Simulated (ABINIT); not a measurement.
# Selenium (P3_121, 3 atoms a cell): G0W0 with and without spin-orbit coupling

Wanted: the effect of spin-orbit coupling on the quasiparticle gap of Selenium (P3_121, 3 atoms a cell).

Main program and level: ABINIT 10.8.3; PBE and many-body steps on it, plane waves.

**Experimental background.**

- Gap 1.68 eV: quasiparticle gap from dI/dV; STS; 78 K; film (ultrathin trigonal Se film on Te film) (“Selenium / Tellurium Two-Dimensional Structures: from Isovalent Se Dopants in Te to Atomically Thin Se Films”, 2023, arxiv:2307.02723).

- Gap 1.95 ± 0.04 eV: optical gap from Tauc plot, consistent with EQE derivative; UV-vis absorption; film (evaporated film annealed at 200 C for 2 min) (“Ultrathin high band gap solar cells with improved efficiencies from the world’s oldest photovoltaic material”, 2017, pmc:5613033).

Most raw output is cut from this account.

## (1) The structure

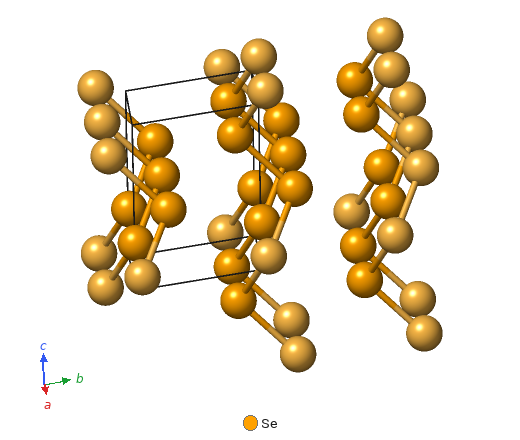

The cell as given, slightly off an axis (selenium orange). 2×2×1 cells are drawn. Some periodic images of atoms are drawn too.

Coordinates:

```cif
data_structure
_symmetry_space_group_name_H-M 'P3_121'
_symmetry_Int_Tables_number 152
_cell_length_a 4.3662
_cell_length_b 4.3662
_cell_length_c 4.9536
_cell_angle_alpha 90.000
_cell_angle_beta 90.000
_cell_angle_gamma 120.000
_cell_volume 81.78
loop_
_atom_site_label
_atom_site_type_symbol
_atom_site_symmetry_multiplicity
_atom_site_Wyckoff_symbol
_atom_site_fract_x
_atom_site_fract_y
_atom_site_fract_z
_atom_site_occupancy
Se1 Se 3 a 0.22540 0.00000 0.33333 1
```

The cell and positions come from the Crystallography Open Database and are kept as given unless a step says otherwise.

## (2) Empty states on the mesh, 3×3×2 mesh, 119 bands

This step: ABINIT 10.8.3; DFT, PBE, plane waves, norm-conserving pseudopotentials.

The sums over transitions need many empty states on a uniform mesh; this step solves for them.

The input, run.abi:

```
acell 3*1.0 Angstrom
rprim 
  4.366199999998 0.000000000000 0.000000000000
  -2.183099999999 3.781240118002 0.000000000000
  0.000000000000 0.000000000000 4.953600000000
ntypat 1
znucl 34
natom 3
typat 1 1 1
xred 
  0.225400000000 0.000000000000 0.333333333333
  0.000000000000 0.225400000000 0.666666666667
  0.774600000000 0.774600000000 -0.000000000000
pp_dirpath "pseudos"
pseudos "Se.upf"
ecut 48
ngkpt 3 3 2
nshiftk 1
shiftk 0 0 0
kptopt 1
chksymbreak 0
iscf -2
irdden 1
istwfk *1
nband 119
nbdbuf 10
tolwfr 1e-09
nstep 60
prtvol 0
indata_prefix "in"
outdata_prefix "out"
tmpdata_prefix "tmp"
```

The run is started by

```sh
$ OMP_NUM_THREADS=2 mpirun -n 6 abinit run.abi > log
```

Wall time 20 s (6 MPI ranks of Arm Neoverse V2, shared host); peak memory 0.6 GiB; 3 min of CPU time.

Numbers from this step:

```
gap                                                           : 1.261 eV
k of the valence top                                          : 0.3333, 0.3333, 0.5
k of the conduction bottom                                    : 0.3333, 0.3333, 0.5
least direct gap                                              : 1.261 eV
k points computed                                             : 6
lowest point of the top converged band, above the valence top : 45.70 eV
```

On this mesh the gap is 1.261 eV.

The density comes from a self-consistent run that is not shown.

## (3) Screening, 3×3×2 mesh, 109 bands, screening to 119.7 eV

The RPA dielectric matrix is built and inverted for each q.

This step: RPA screening on PBE, plane waves, norm-conserving pseudopotentials.

run.abi, as its differences from that of step 2:

```diff
@@ -21,10 +21,11 @@
 chksymbreak 0
-iscf -2
-irdden 1
 istwfk *1
-nband 119
-nbdbuf 10
-tolwfr 1e-09
-nstep 60
-prtvol 0
+occopt 1
+irdwfk 1
+optdriver 3
+nband 109
+ecuteps 4.4
+inclvkb 0
+awtr 1
+symchi 1
 indata_prefix "in"
```

The run is started by

```sh
$ OMP_NUM_THREADS=1 mpirun -n 16 abinit run.abi > log
```

It took 13 s on 16 MPI ranks; peak memory 5.1 GiB; 3.3 min of CPU time.

This step gave:

- ε∞ with local fields, on this mesh, along the program's q direction: 19.32
- the same without local fields: 22.10
- plasma frequency: 34.84 eV
- plane waves in the screening matrix: 237

Local fields lower ε∞ by 13 %. On a Γ-centred mesh this coarse the value itself is usually too large, while a short band sum pulls it down.

## (4) Scalar-relativistic

The self-energy is evaluated for the states that the input lists, and the levels follow from it, in one-shot runs by the linearised quasiparticle equation.

This step: G0W0 on PBE, plane waves, norm-conserving pseudopotentials.

run.abi, as its differences from that of step 3:

```diff
@@ -24,8 +24,17 @@
 irdwfk 1
-optdriver 3
+optdriver 4
 nband 109
+gwcalctyp 0
+ecutsigx 48
+symsigma 1
+nkptgw 2
+kptgw 
+  0.3333333333 0.3333333333 0.5000000000
+  0.0000000000 0.0000000000 0.0000000000
+bdgw 
+  35 39
+  34 38
 ecuteps 4.4
-inclvkb 0
-awtr 1
-symchi 1
+irdscr 1
+ppmodel 1
 indata_prefix "in"
```

Wall time 3.8 s (16 MPI ranks); peak memory 2.5 GiB; 57 s of CPU time.

This step gave:

* G0W0 gap on the points computed: 1.883 eV
* starting gap on the mesh: 1.261 eV
* k of the valence top: 0.3333, 0.3333, 0.5
* k of the conduction bottom: 0.3333, 0.3333, 0.5
* Z at the valence top: 0.788
* Z at the conduction bottom: 0.792
* least direct G0W0 gap on the computed points: 1.883 eV

The gap on the mesh goes from 1.26 eV to 1.88 eV, a correction of +0.62 eV.

## (5) Empty states on the mesh, 3×3×2 mesh, 238 bands

This step: DFT, PBE with spin-orbit coupling, plane waves, norm-conserving pseudopotentials.

run.abi, as its differences from that of step 4:

```diff
@@ -16,2 +16,3 @@
 ecut 48
+nspinor 2
 ngkpt 3 3 2
@@ -21,20 +22,10 @@
 chksymbreak 0
+iscf -2
+irdden 1
 istwfk *1
-occopt 1
-irdwfk 1
-optdriver 4
-nband 109
-gwcalctyp 0
-ecutsigx 48
-symsigma 1
-nkptgw 2
-kptgw 
-  0.3333333333 0.3333333333 0.5000000000
-  0.0000000000 0.0000000000 0.0000000000
-bdgw 
-  35 39
-  34 38
-ecuteps 4.4
-irdscr 1
-ppmodel 1
+nband 238
+nbdbuf 20
+tolwfr 1e-09
+nstep 60
+prtvol 0
 indata_prefix "in"
```

The run is started by

```sh
$ OMP_NUM_THREADS=2 mpirun -n 6 abinit run.abi > log
```

Run time: 2.2 min. Hardware: 6 MPI ranks; peak memory 0.9 GiB; 20 min of CPU time.

Numbers from this step:

| Property | Result |
| --- | --- |
| gap | 1.137 eV |
| k of the valence top | 0.3333, 0.3333, 0.5 |
| k of the conduction bottom | 0.3333, 0.3333, 0.5 |
| least direct gap | 1.137 eV |
| k points computed | 6 |
| lowest point of the top converged band, above the valence top | 45.57 eV |

On this mesh the gap is 1.137 eV.

The density comes from a self-consistent run that is not shown, made with spin-orbit coupling and fully relativistic files.

## (6) Screening, 3×3×2 mesh, 218 bands, screening to 119.7 eV

This step: RPA screening on PBE with spin-orbit coupling, plane waves, norm-conserving pseudopotentials.

run.abi, as its differences from that of step 5:

```diff
@@ -22,10 +22,11 @@
 chksymbreak 0
-iscf -2
-irdden 1
 istwfk *1
-nband 238
-nbdbuf 20
-tolwfr 1e-09
-nstep 60
-prtvol 0
+occopt 1
+irdwfk 1
+optdriver 3
+nband 218
+ecuteps 4.4
+inclvkb 0
+awtr 1
+symchi 1
 indata_prefix "in"
```

The run is started by

```sh
$ OMP_NUM_THREADS=1 mpirun -n 16 abinit run.abi > log
```

Wall time 2.1 min (16 MPI ranks); peak memory 17 GiB; 34 min of CPU time.

Numbers from this step:

```
ε∞ with local fields, on this mesh, along the program's q direction : 19.94
the same without local fields                                       : 22.75
plasma frequency                                                    : 34.84 eV
plane waves in the screening matrix                                 : 237
```

## (7) With spin-orbit coupling

This step: G0W0 on PBE with spin-orbit coupling, plane waves, norm-conserving pseudopotentials.

run.abi, as its differences from that of step 6:

```diff
@@ -25,8 +25,17 @@
 irdwfk 1
-optdriver 3
+optdriver 4
 nband 218
+gwcalctyp 0
+ecutsigx 48
+symsigma 0
+nkptgw 2
+kptgw 
+  0.3333333333 0.3333333333 0.5000000000
+  0.0000000000 0.0000000000 0.0000000000
+bdgw 
+  69 75
+  69 76
 ecuteps 4.4
-inclvkb 0
-awtr 1
-symchi 1
+irdscr 1
+ppmodel 1
 indata_prefix "in"
```

Run time: 36 s. Hardware: 16 MPI ranks; peak memory 5.3 GiB; 9.6 min of CPU time.

This step gave:

```yaml
g0w0_gap_on_the_points_computed: 1.752 eV
starting_gap_on_the_mesh: 1.137 eV
k_of_the_valence_top: 0.3333, 0.3333, 0.5
k_of_the_conduction_bottom: 0.3333, 0.3333, 0.5
z_at_the_valence_top: 0.788
z_at_the_conduction_bottom: 0.792
least_direct_g0w0_gap_on_the_computed_points: 1.752 eV
```

Against G0W0 in ABINIT (3×3×2 mesh, 109 bands, screening to 119.7 eV, Godby-Needs plasmon pole), the gap moves by −0.131 eV.

## (8) The runs together

Times are wall times on 16 MPI ranks of Arm Neoverse V2, shared host, good to a factor of about two. A run's time includes the screening step that it read.

```csv
run,mesh,bands,screening cutoff (eV),DFT gap (eV),gap on the mesh (eV),direct (eV),ε∞ used,time
scalar-relativistic,3×3×2,109,119.7,1.261,1.883,1.883,19.32,17 s
with spin-orbit coupling,3×3×2,218,119.7,1.137,1.752,1.752,19.94,2.7 min
```

## (9) What came out

- scalar-relativistic: 1.883 eV
- with spin-orbit coupling: 1.752 eV
- known limits: not at the basis limit; screening head approximate; no spin-orbit coupling in some runs; coarse k mesh

What this shows: With spin-orbit coupling: −0.131 eV against scalar-relativistic, −0.124 eV of it in the start. Against experiment, by with spin-orbit coupling: the gap of 1.75 eV lies +0.07 eV from the measured 1.68 eV (electronic, 78 K, 2023); the gap of 1.75 eV lies −0.20 eV from the measured 1.95 ± 0.04 eV (optical, 2017). An exciton line or allowed optical edge lies below the quasiparticle gap by the binding energy; a forbidden edge can push the onset above it. These are gaps on the mesh, at modest bands and cutoff. The calculation has static nuclei and no excitons; a measured gap holds zero-point and thermal motion, which mostly lowers it. Bands and cutoff are finite, so the gap is not at the basis limit. The miss can reach some tenths of an eV and take either sign; the mesh is an error of its own. In the G0W0 runs levels were corrected at 2 k points alone, so a gap called «on the mesh» is the least over those, and an edge elsewhere would be missed. The 3×3×2 mesh is coarse for this cell, which bears on the long-range parts of exchange and screening. The long-wavelength limit of the screening leaves out the non-local commutator, which shifts ε∞.

[Paths, hosts, dates, memory and timing lines, banners, echoed tables and standing remarks are left out of the program output.]

[Logs are printed without paths, hosts, clocks, repeated set-up lines and the standing remarks that a program may print on its own settings, such as how far it seeks lower states.]

[Runs of the session that timed out or met a known fault of the program may be left out.]

[Hosts, paths, dates, database ids (printed as entryN), source tags and the programs' standing remarks are cut or masked in the printed files.]

[G0W0 gaps are taken among the corrected bands and points alone; a level outside them can change the order at an edge.]

[Where the unnamed code stands beside ABINIT at settings called matched, ABINIT's density can come from a denser mesh and the files from another edition; pairs whose starting gaps differed by over 0.03 eV were left out, so agreement reads better than it is.]
